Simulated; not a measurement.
# The crystal structure of InP

InP (space group F4̄3m, No. 216), a = 5.960 Å. This is the relaxed structure, by PBE.

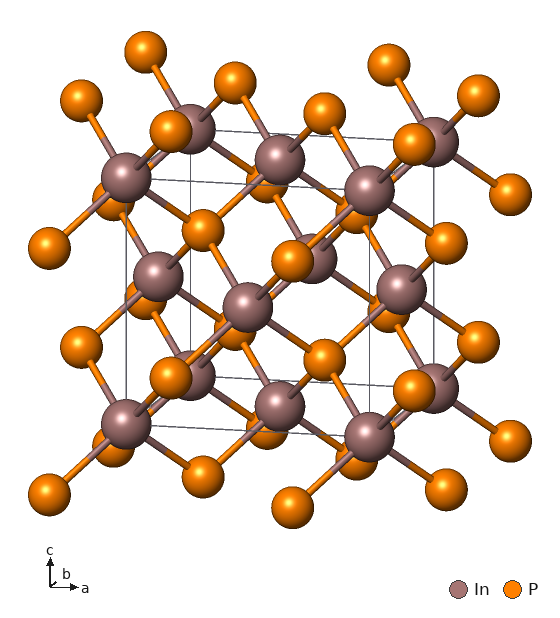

The frame is the conventional cell. Atoms beyond the cell are drawn where they complete the neighbours of those inside.

**By how many P atoms is In surrounded, and in which shape?** Four P, at the corners of a regular tetrahedron, 2.58 Å away.

**And seen from P: to which atoms is it bound?** To four In.

**Which formula do these two numbers give?** Each In has 4 bonds to P and each P has 4 to In, so there is 4/4 = 1 P for each In: InP.

The run (cell relaxation, PBE, InP, 2 atoms, k-mesh 8×8×8, cutoff 420 eV) took 2.7 s on 4 threads of Arm Neoverse V2, shared host.
